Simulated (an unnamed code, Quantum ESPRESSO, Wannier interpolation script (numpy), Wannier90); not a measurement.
# Ir: cost and accuracy of the Hall conductivities, part 2 of 2

Aim: repeat the whole chain for Ir with tighter settings, and see what each step buys.

unnamed code; PBE, plane waves, spinors with spin–orbit coupling; Wannier interpolation.

So far. Step 8 (The state with spin–orbit coupling, the unnamed code): Against the run before, the free energy moves by -22 meV an atom.

The database entry behind the starting cell differs from later determinations by our own check (0.1 to 0.3 % short, probably kX units), so it need not match the best structure at ambient conditions.

### 9. Overlaps and projections

Level of this step: PBE plane-wave DFT on spinors with spin-orbit coupling, norm-conserving fully relativistic potentials; Wannier functions (unnamed code).

The Wannier step is made anew for this run.

Trial orbitals: Ir 6s, Ir 6p and Ir 5d (18 spinor functions). The windows are counted from the Fermi energy of the run before: outer to 42.7 eV above it, frozen to 4.0 eV.

File input.yaml:

```yaml
crystal:
  lattice:
    - [0.0, 1.9156, 1.9156]
    - [1.9156, 0.0, 1.9156]
    - [1.9156, 1.9156, 0.0]
  atoms:
    - { symbol: Ir, position: [0.0, 0.0, 0.0] }
kpoints:
  mp_grid: { grid: [12, 12, 12] }
scf:
  occupations: { method: fermi_dirac, width: 0.05 }
  n_extra_bands: 11
  max_iter: 120
hamiltonian:
  xc: pbe
  pseudopotentials: { kind: nc_fr }
magnetization:
  noncollinear: true
  spin_orbit: true
basis:
  ecutwfc: 930.0
checkpoint:
  read: ck
  post_process_only: true
output:
  wannier:
    kmesh: [8, 8, 8]
    projections:
      - { species: Ir, l: s, shell: 6 }
      - { species: Ir, l: p, shell: 6 }
      - { species: Ir, l: d, shell: 5 }
    seedname: w
    disentanglement: { window: [14.8, 69.01], frozen_window: [14.8, 30.3] }
```

On the command line:

```sh
> dft run input.yaml --threads 4 --pin off --max-ram 8192MiB --backend cpu --events-out ev --progress --plain --runs-dir out
```

Numbers of over 12 decimals in the logs are rounded to 6 here.

The program printed:

```text
Ir: the file doesn't list 6p, so it is added from the neutral free atom
[...]
Crystal: 1 atoms, lattice volume = 14.059 Å³
Basis set: ecut = 930 eV, 893 PW (Γ)
Bands: 28, of which v1, the nominal top of the filled ones, is band 17 counted from 1 (16 counted from 0)
Symmetry: 48 space group operations + 48 with time reversal
[...]
k-points: 72 of 1728
[...]
--- Band table (eV; the first three rows and the last of 72) ---
  k-point 0: bands = [... 13 lower, 21.8655, 22.6949, 22.6949, 25.0852, 25.0852, 25.0852, 25.0852, 39.7086, ... 7 higher]
  k-point 1: bands = [... 13 lower, 21.9565, 22.7578, 22.7578, 24.9585, 24.9585, 25.0487, 25.0487, 40.2441, ... 7 higher]
  k-point 2: bands = [... 13 lower, 22.1192, 23.0311, 23.0311, 24.7366, 24.7366, 25.0885, 25.0885, 41.3505, ... 7 higher]
  k-point 71: bands = [... 13 lower, 21.1600, 24.3879, 24.3879, 27.7001, 27.7001, 34.3333, 34.3333, 34.3890, ... 7 higher]
[key lines of the parts left out:]
Magnetization: |M| = 0.0000 μB,  M = (+0.0000, +0.0000, +0.0000) μB
Free energy (F): -3139.071071 eV
Fermi energy:    26.295611 eV
```

It took 40 s on 4 threads of Arm Neoverse N1, shared host; peak memory 1.5 GiB; 2.3 min of CPU time.

The run warns that some states missed the solver's threshold; the test on the path below shows whether that reached the model.

The run wrote the overlaps, projections and energies for the next step.

### 10. Berry-phase sums

The script again builds its own model from the overlaps and sums it.

File berry.in:

```
seed = w
model = projections
fermi_energy = 26.29561
temperature = 300
threads = 4
electrons = 9
meshes = 48 48 48  96 96 96  144 144 144
reduce_mesh = true
outer_window = 14.8 65.50
frozen_window = 14.8 30.30
subspace_iterations = 15
spread_steps = 150
start = atomic
l_leaves_out = 2  # p shells of the metals
broadening = 0.2
bands_file = bands.tsv
path = 0 0 0  0.5 0 0.5  0.625 0.25 0.625  0.375 0.375 0.75  0 0 0  0.5 0.5 0.5
check_window = 1.5
```

On the command line:

```sh
> python berry.py berry.in
```

The program printed:

```text
Wannier interpolation of Berry-phase quantities

 bands 44, functions 18, k-points 512 (8 8 8), neighbours 8
 states in the outer window: 30 to 34; frozen: 10 to 12
 subspace: Omega_I = 16.1475 A^2 after 15 iterations; least singular value of the projections 5.52e-02; spread descent 19 steps; share on the trial orbitals 0.9891
 total spread 25.9367 A^2
   n      centre (A)                     spread (A^2)
   1    0.0000    0.0000    0.0000     1.7001
   2    0.0000    0.0000    0.0000     1.7001
   3    0.0000    0.0000    0.0000     2.3383
   4    0.0000    0.0000    0.0000     2.3383
   5    0.0000    0.0000    0.0000     2.3385
   6    0.0000    0.0000    0.0000     2.3385
[...]
sums are averaged over 96 operations of the point group (48 with time reversal)
 Fermi level of the model for 9 electrons at 300 K: 26.1814 eV (-114 meV from the typed one)

 bands on the path within 1.5 eV of the Fermi level: miss against the run's own, r.m.s. 5.0 meV, largest 32 meV (576 levels)
 model ready after 23 s

 anomalous Hall conductivity at the Fermi level (S/cm)
   mesh            T = 0: yz          zx          xy    |  T: yz          zx          xy       seconds   points summed
   48   48   48          0.0         0.0         0.0  |         0.0         0.0         0.0      29.0    110592
   96   96   96          0.0         0.0         0.0  |         0.0         0.0         0.0       9.9     36864
  144  144  144          0.0         0.0         0.0  |         0.0         0.0         0.0      26.5     99840
 mesh 48 48 48: spin Hall z:xy x:yz y:zx     264.0     264.0     264.0; orbital    4067.1    4067.1    4067.1; Nernst   0.000   0.000   0.000
 mesh 96 96 96: spin Hall z:xy x:yz y:zx     261.3     261.3     261.3; orbital    4070.6    4070.6    4070.6; Nernst   0.000   0.000   0.000
 mesh 144 144 144: spin Hall z:xy x:yz y:zx     262.5     262.5     262.5; orbital    4069.6    4069.6    4069.6; Nernst   0.000   0.000   0.000
 largest part removed by the averaging on the shifted mesh 48 48 48 (noise of model and mesh): ahc 0, shc 8, ohc 7

 at the Fermi level, T = 300 K: states below 9.000, density of states 0.895 /eV a cell
[...]
plasma energies xx yy zz (eV):    9.977    9.977    9.977
[...]
spin Hall conductivity ((hbar/e) S/cm); rows current, columns field
   x         0.0        0.0        0.0
             0.0        0.0      262.5
             0.0     -262.5        0.0
   y         0.0        0.0     -262.5
             0.0        0.0        0.0
           262.5        0.0        0.0
   z         0.0      262.5        0.0
          -262.5        0.0        0.0
             0.0        0.0        0.0
 orbital (atom-centred) Hall conductivity ((hbar/e) S/cm); rows current, columns field
   x         0.0        0.0        0.0
             0.0        0.0     4069.6
             0.0    -4069.6        0.0
   y         0.0        0.0    -4069.6
             0.0        0.0        0.0
          4069.6        0.0        0.0
   z         0.0     4069.6        0.0
         -4069.6        0.0        0.0
             0.0        0.0        0.0
[...]
done after 88 s
```

Wall time 89 s (4 threads); peak memory 0.64 GiB; 5 min of CPU time.

Counting electrons on the dense mesh moves the Fermi energy by -114 meV from the typed one; the mesh and smearing of the self-consistent run and the miss of the model all enter. All sums of the script use the moved value.

The model follows the run's bands within 1.5 eV of the Fermi energy to 5.0 meV r.m.s. and 32 meV at worst, inside the 50 and 400 meV that were set as limits.

On the meshes from coarse to fine the spin Hall component z:xy at 300 K reads 264, 261 and 262 (hbar/e) S/cm. The last step changes it by under 1 %, so at the Fermi energy the sum has settled for this model.

### 11. The runs together

```tsv
run	spin Hall conductivity ((hbar/e) S/cm)	miss along the path near the Fermi energy, r.m.s. (eV)	core-minutes
650 eV, SCF 8×8×8, Wannier 5×5×5	301	0.0387	4.8
740 eV, SCF 9×9×9, Wannier 6×6×6	310	0.0146	5.6
930 eV, SCF 12×12×12, Wannier 8×8×8	262	0.00495	9.2
```

The runs together, line z:xy. Table of spin Hall conductivity, z:xy by shift of the Fermi energy, zero at the neutral filling; values in (hbar/e) S/cm:

```tsv
shift of the Fermi energy (eV)	650 eV, SCF 8×8×8, Wannier 5×5×5	740 eV, SCF 9×9×9, Wannier 6×6×6	930 eV, SCF 12×12×12, Wannier 8×8×8
-1.4	-599	-584	-574
-1.2	-719	-700	-691
-1.0	-493	-458	-456
-0.8	-332	-317	-315
-0.6	-205	-195	-199
-0.4	-67.6	-61.3	-73
-0.2	96.9	102	76.6
0.0	301	310	263
0.2	555	568	514
0.4	834	845	802
0.6	1182	1165	1124
0.8	1835	1753	1716
1.0	2122	2005	2000
1.2	1966	1870	1886
1.4	1681	1606	1621
```

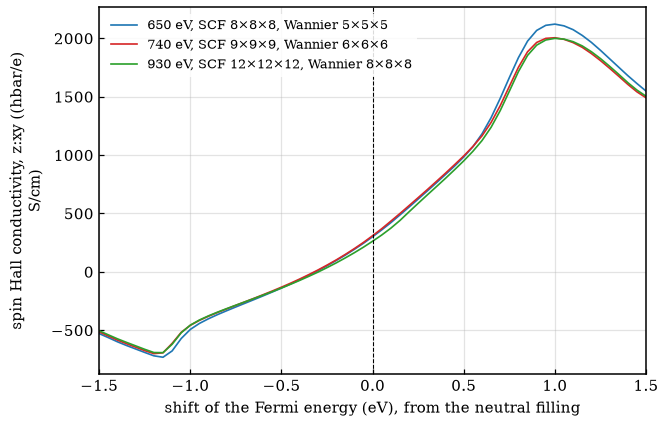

Spin Hall conductivity, z:xy against shift of the Fermi energy.

### 12. What came out

```json
{"spin Hall conductivity z:xy, 650 eV, SCF 8×8×8, Wannier 5×5×5": "301 (hbar/e) S/cm", "spin Hall conductivity z:xy, 740 eV, SCF 9×9×9, Wannier 6×6×6": "310 (hbar/e) S/cm", "spin Hall conductivity z:xy, 930 eV, SCF 12×12×12, Wannier 8×8×8": "262 (hbar/e) S/cm"}
```

From the first to the last of the runs compared the spin Hall conductivity goes from 301 to 262 (hbar/e) S/cm, at 1.9 times the cost; the last two still differ by 48, so even the tightest is not shown to be converged. The key l_leaves_out is set in some of the runs alone, so the orbital Hall values in their logs rest on different operators. Only the intrinsic part is computed; wherever there are carriers, scattering adds side-jump and skew parts of either sign.

[Logs and program files are shortened in this print: banners, set-up blocks, solver, clock and traceback lines can be left out without a mark of their own.]

[Logs are printed without paths, hosts, clocks, repeated set-up lines and the standing remarks that a program may print on its own settings, such as how far it seeks lower states.]

[Hosts, paths, dates, database ids (printed as entryN), source tags and the programs' standing remarks are cut or masked in the printed files.]

[Where a cell is said to come from a database of computed structures, the database is the Materials Project.]

[Lattice constants of own cells that a recipe calls measured were typed without a cited source.]

[This study's Quantum ESPRESSO runs used version 7.5.]
